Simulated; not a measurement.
# Al2O3 (R-3c): F_O, q = +1, part 2 of 2

Wanted: the geometry of F_O at charge +1 in Al2O3 (R-3c), and the states that it brings. We take a cell of 80 host atoms with 1 O taken out and 1 F put in.

Plane-wave PAW DFT, PBEsol; relaxation and single points of a defect supercell at fixed charge in a uniform background.

So far: Starting point; Relaxing the atoms, PBEsol.

## 3. Single point on the relaxed structure

Level of this step: plane-wave PAW DFT, PBEsol; single point of a charged defect supercell on the structure relaxed with PBEsol; PAW set soft_1.

Defect states can disperse in a cell of this size, so the energy is taken again at a 2×2×2 shifted mesh, on the relaxed structure. This run also reports how far each state near the gap is spread.

The sampling is now a 2×2×2 shifted mesh.

Contents of qp1.point/input.yaml:

```yaml
crystal:
  checkpoint: "../qp1.relax.run"
  host: checkpoint
total_charge: 1
basis:
  ecutwfc: 420
  xc_grid: 2
hamiltonian:
  xc: pbesol
  pseudopotentials: { kind: paw, paw: { folder: soft_1 }, xc_functional: pbe }
kpoints:
  mp_grid: { grid: [2, 2, 2], shift: [0.5, 0.5, 0.5] }
scf:
  occupations: { method: fermi_dirac, width: 0.01 }
  max_iter: 100
output:
  forces: true
  eigenvalues: true
  charged_corrections:
    epsilon: [3.29, 3.29, 3.26]
    static_epsilon: [9.66, 9.66, 11.75]
    defect_position: [0.625, 0.277916, 0.472084]
  eigenstates: { localisation: true }
  populations: true
  band_densities: [{ bands: [v1, v1] }, { bands: [c1, c1] }]
  write_density: true
  write_potential: true
  volumetric_format: npy
  elf: true
checkpoint:
  read: "../qp1.relax.run"
  write: "../qp1.point.run"
  compress: false
  write_wavefunctions: false
  write_every: 100000
```

Launch:

```bash
$ dft run input.yaml --threads 4 --pin off --max-ram 7536MiB --backend cpu --events-out ev --progress --plain --runs-dir out
```

Numbers of over 12 decimals in the logs are rounded to 6 here.

What it wrote:

```text
[...]
Warning: the atoms were moved onto the symmetric positions of the space group found under crystal.symmetry.tolerance 1.0e-5 (fractional; [...]
Warning: checkpoint.read: the run can stay near the saved state's solution: 40 site(s) moved relative to the saved geometry (max |Δs| = 2.867e-6 fractional); [...]
crystal.checkpoint: the structure is that of <dir>, a `relax` run, at its step 5: its result, under pbesol at a charge of 1 e; 80 atoms read, 0 with a starting moment; crystal.structure_sha256 for this input is
[...]
Crystal: 80 atoms, lattice volume = 684.717 Å³
Basis set: ecut = 420 eV, 13355 PW (Γ), exchange–correlation on 144×144×144 points (8 copies of the dense FFT grid, shifted against one another)
Bands: 272, of which v1, the nominal top of the filled ones, is band 192 counted from 1 (191 counted from 0)
Symmetry: 2 space group operations
[...]
k-points: 3 of 8 (time reversal used)
[...]
iter 1 solved again at ethr=1.82e-7 eV; its pass at ethr=3.10e-3 eV (dr2=7.01e-4 eV) is discarded
[...]
SCF iter   6: F=-44080.470997 eV  HF=-44080.470997 eV  |F-HF|=2.00e-9  |Δ(HF+E_count)|=   3.78e-8  Δρ=1.18e-6  dr2=7.13e-9  ethr=2.60e-11  ⟨swp⟩=7.3  Hψ=4164  notcnv=0
SCF 1 converged in 6 iterations: F = -44080.470997 eV  dr2 = 7.13e-9
[...]
SCF converged after 6 iterations
Free energy (F): -44080.470997 eV
[...]
Internal energy: -44080.470997 eV  (E = F + TS)
E sigma→0 (E₀):  -44080.470997 eV
Fermi energy:    10.581578 eV
[...]
--- Forces (eV/Å), atoms counted from 1 ---
  atom   1  Al    -0.00005462    -0.00073079     0.00422021
  atom   2  Al     0.00361618    -0.00175374    -0.00169075
  [... 13 atoms left out ...]
  atom  16  O      0.00324575     0.00353987    -0.00185655
  [... 1 atom left out ...]
  atom  18  O     -0.00742130     0.00810173    -0.00245213
  [... 22 atoms left out ...]
  atom  41  Al    -0.00028931    -0.00400858     0.00169075
  [... 7 atoms left out ...]
  atom  49  F      0.00452589    -0.00783907     0.00000000
  [... 3 atoms left out ...]
  atom  53  Al    -0.00155011     0.00013039     0.00587461
  atom  54  Al     0.00066213     0.00140763    -0.00587461
  [... 2 atoms left out ...]
  atom  57  O     -0.00816288    -0.00797365     0.00255734
  atom  58  O     -0.00330565     0.01047790     0.00245213
  [... 21 atoms left out ...]
  atom  80  O     -0.00468849    -0.00104096     0.00185655
  max |Σ_I F_I| component: 6.91e-7 eV/Å
[...]
F Makov-Payne    = n/a  (the rows are of the electrons' constant alone; dft place-levels tells what screens the charge)
[...]
--- Band table (eV) ---
[...]
[... further k-points left out ...]
--- Löwdin populations: 80 sites ---
  site symbol       q [e]
     0     Al      1.7332
     1     Al      1.7143
  [... 13 atoms left out ...]
    15      O      6.7639
  [... 1 atom left out ...]
    17      O      6.7639
  [... 22 atoms left out ...]
    40     Al      1.7143
  [... 7 atoms left out ...]
    48      F      7.3833
  [... 3 atoms left out ...]
    52     Al      1.7120
    53     Al      1.7120
  [... 2 atoms left out ...]
    56      O      6.7699
    57      O      6.7639
  [... 21 atoms left out ...]
    79      O      6.7639
  spilling = 0.007759 (of n_electrons = 384.000000)
--- Band densities, each state counted as filled ---
  window                                       electrons  max residual (eV)  cut levels
  bands: [v1, v1]                               2.000000             1.5e-9           0
  bands: [c1, c1]                               2.000000             2.7e-4           0
```

The job ended after 65 s (4 threads of Intel Xeon Platinum 8175M at 2.50GHz (Skylake/Cascade Lake), shared host; peak memory 2.8 GiB).

Under PBEsol at a 2×2×2 shifted mesh the largest force component on this structure is 0.01 eV/Å.

From eigenstates.tsv, first k-point; energies on the run's zero. The participation number counts the atoms that a state is spread over, of 80; bands count from 0.

```csv
spin,band,energy (eV),occupation,participation,largest share on,share
both,186,7.237,2.00,33.6,O38,0.07
both,187,7.247,2.00,38.1,O27,0.06
both,188,7.280,2.00,42.2,O19,0.04
both,189,7.297,2.00,33.7,O67,0.06
both,190,7.444,2.00,46.5,O10,0.04
both,191,7.450,2.00,46.1,O59,0.03
both,192,13.709,0.00,74.2,F49,0.03
both,193,15.174,0.00,67.0,F49,0.05
both,194,15.947,0.00,33.5,F49,0.11
both,195,16.398,0.00,67.7,Al53,0.03
both,196,16.486,0.00,72.4,Al53,0.03
```

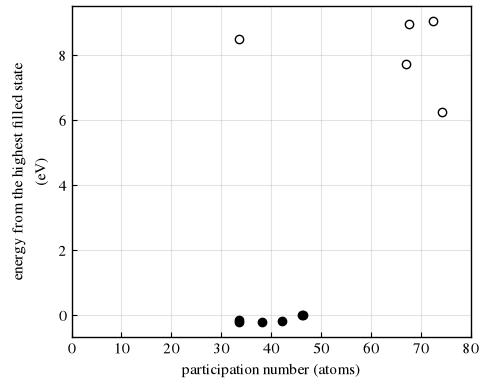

States next to the filling edge at the first k-point: energy against spread. Filled marks are occupied, open marks empty.

Under PBEsol at the first k-point of a 2×2×2 shifted mesh, the highest filled state is spread over 46 of 80 atoms, and the lowest empty one, 6.26 eV above it, is spread over 74 of 80 atoms.

Valence electrons by atom (Löwdin), nearest atoms first, with the excess over far atoms of the same element, which can also hold differences between inequivalent host sites (the log counts sites from 0):

```csv
atom,distance from the centre (Å),electrons,excess
F49,0.12,7.383,-
Al2,2.00,1.714,-0.022
Al41,2.00,1.714,-0.022
Al54,2.09,1.712,-0.025
Al53,2.10,1.712,-0.025
O16,2.48,6.764,-0.005
O80,2.48,6.764,-0.005
O18,2.60,6.764,-0.005
```

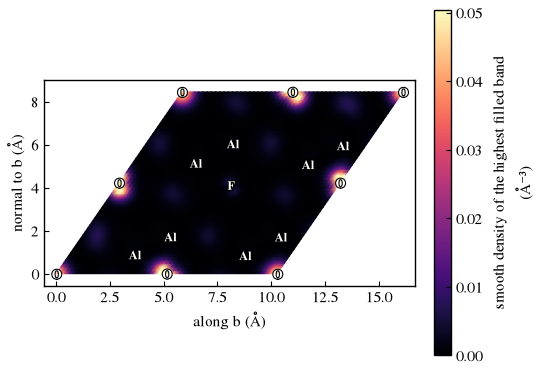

Smooth density of the highest filled band in the bc plane at fractional x = 0.625, through the centre, with atoms of Al and F and O within 0.45 Å of it.

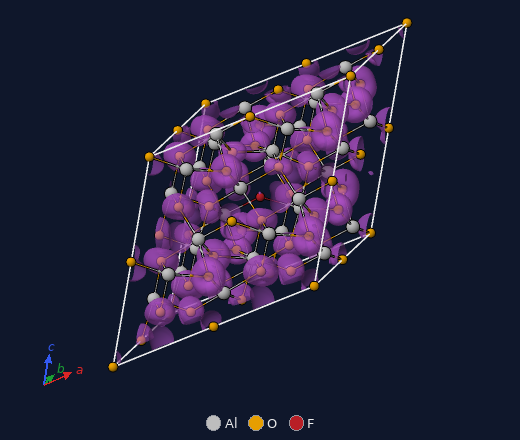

Surface of smooth density of the highest filled band = 0.0064 Å⁻³, which holds about 70 % of the integral of its size. Bonds to atoms that aren't drawn are left out.

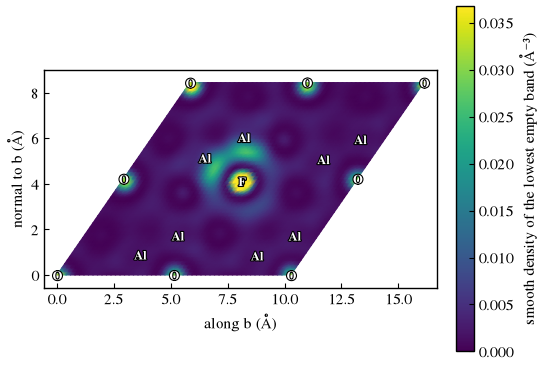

Smooth density of the lowest empty band in the bc plane at fractional x = 0.625, through the centre, with atoms of Al and F and O within 0.45 Å of it.

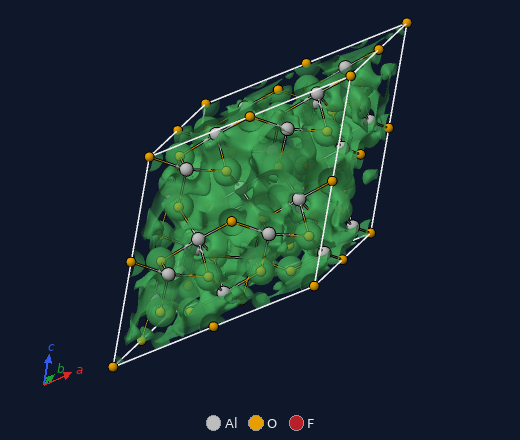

Surface of smooth density of the lowest empty band = 0.0024 Å⁻³, which holds about 70 % of the integral of its size. Bonds to atoms that aren't drawn are left out.

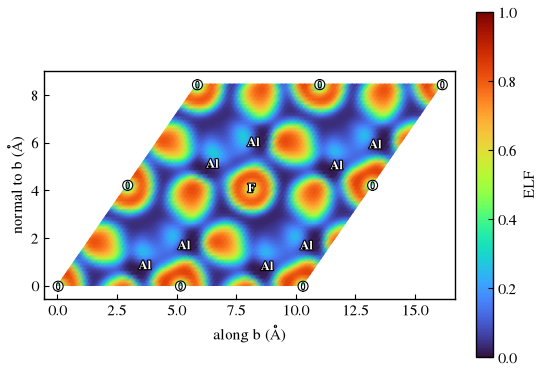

ELF in the bc plane at fractional x = 0.625, through the centre, with atoms of Al and F and O within 0.45 Å of it. It is the smooth field of the valence electrons, not physical close to the nuclei.

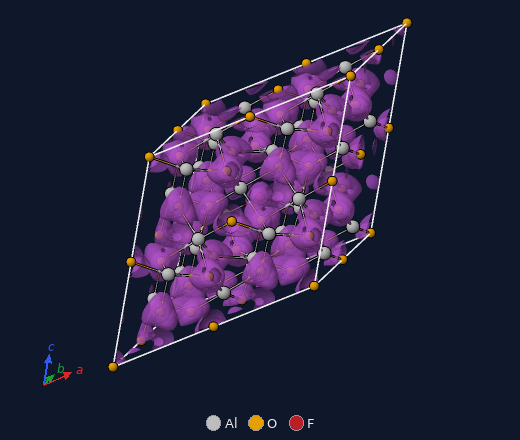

Surface of ELF = 0.79. Bonds to atoms that aren't drawn are left out.

From the caveats of place-levels on the PBEsol run of this state at a 2×2×2 shifted mesh, each cut to its opening words:

- charge +1: it parts from the run at its places by a charge that spreads by about 2.5 Å along one vector (1.4 Å or more is wide), by its potential at epsilon [3.29, 3.29, [...]

## 4. What came out

```yaml
charge: +1
total_moment: none, the run has no spin polarisation
energy_gained_in_the_first_finished_relaxation_of_this_state_as_set_up: 3.08 eV, from the randomly displaced start
largest_displacement_from_the_ideal_sites: 0.14 Å
neighbours_of_f49: Al 1.94, Al 1.94, Al 2.18, Al 2.18, O 2.58, O 2.58, O 2.62, O 2.62 Å
move_of_f49_off_its_site: 0.12 Å
highest_filled_state_at_the_first_k_point: spread over 46 of 80 atoms
lowest_empty_state_at_the_first_k_point: 6.26 eV above it, spread over 74 of 80 atoms
```

In words: At charge +1 the cell relaxes by 3.08 eV from its start (a figure that depends in part on that start) in its first finished relaxation; after the last one (PBEsol) atoms stand up to 0.14 Å from the ideal sites; at the first k-point the highest filled state is spread over 46 of 80 atoms and the lowest empty one lies 6.26 eV above it. place-levels (PBEsol) holds charge +1 at 0 μB, and puts (+1/0) at 6.05 eV (with band filling) (no change of the lowest state) above the valence top, with a gap of 6.04 eV. The energy fell by 3.084 eV from the randomly displaced start; against the sites as typed, Al41 ends farthest off, by 0.14 Å, once the mean shift is taken out. Against a neutral run at the same places, place-levels reads the difference in charge as wide (2.53 Å where it is widest against the cell, wide from 1.36 Å); the carrier so read can be that of either run. Limits: PBEsol makes the gap too small and tends to spread out bound carriers.

[Logs are printed without paths, hosts, clocks, repeated set-up lines and the standing remarks that a program may print on its own settings, such as how far it seeks lower states.]

[Hosts, paths, dates, database ids (printed as entryN), source tags and the programs' standing remarks are cut or masked in the printed files.]

[A defect's name tells the site on which it was built; relaxed atoms can leave that site.]

[For some hosts the program warned that the k-mesh of the response run may be too coarse for force constants and the static dielectric constant; such warnings are not shown here.]
